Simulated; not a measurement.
# InSe: electron bands

A single layer of InSe with a hexagonal cell, 5.3 Å from its lowest to its highest nuclei, with a = 3.996 Å in the plane. These bands were taken from a PBEsol calculation by the program (a plane-wave cutoff of 300 eV and 8 × 8 × 1 k-points). Zero is the top of the valence band.

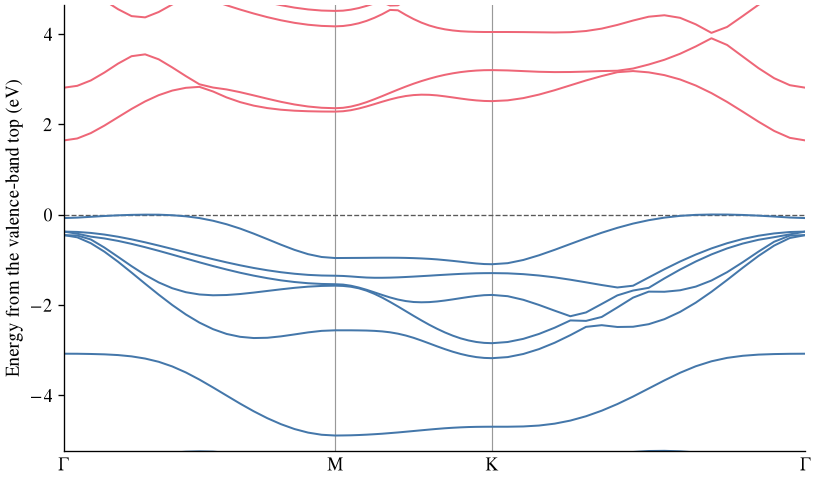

On the lines shown, the highest filled state is between Γ and K (about 30 % of the way from Γ), the lowest empty one at Γ. The gap between them is 1.64 eV and indirect; the smallest vertical gap is 1.72 eV, at Γ. Another maximum, between Γ and M (about 30 % of the way from Γ), lies only 3 meV lower. The top valence bands (6 of them) reach down to −4.9 eV. Gaps from PBEsol tend to fall short of measured ones, often by a third or more. Spin–orbit coupling is left out.

| point | highest filled (eV) | lowest empty (eV) | difference (eV) |
| --- | --- | --- | --- |
| Γ | −0.08 | 1.64 | 1.72 |
| M | −0.96 | 2.28 | 3.24 |
| K | −1.10 | 2.51 | 3.61 |

Measured cost: 62 s on 4 threads of Arm Neoverse V1, shared host (SCF, optical response and bands, PBEsol, InSe, 4 atoms, k-mesh 8×8×1, cutoff 300 eV, dense mesh 18×18×1).
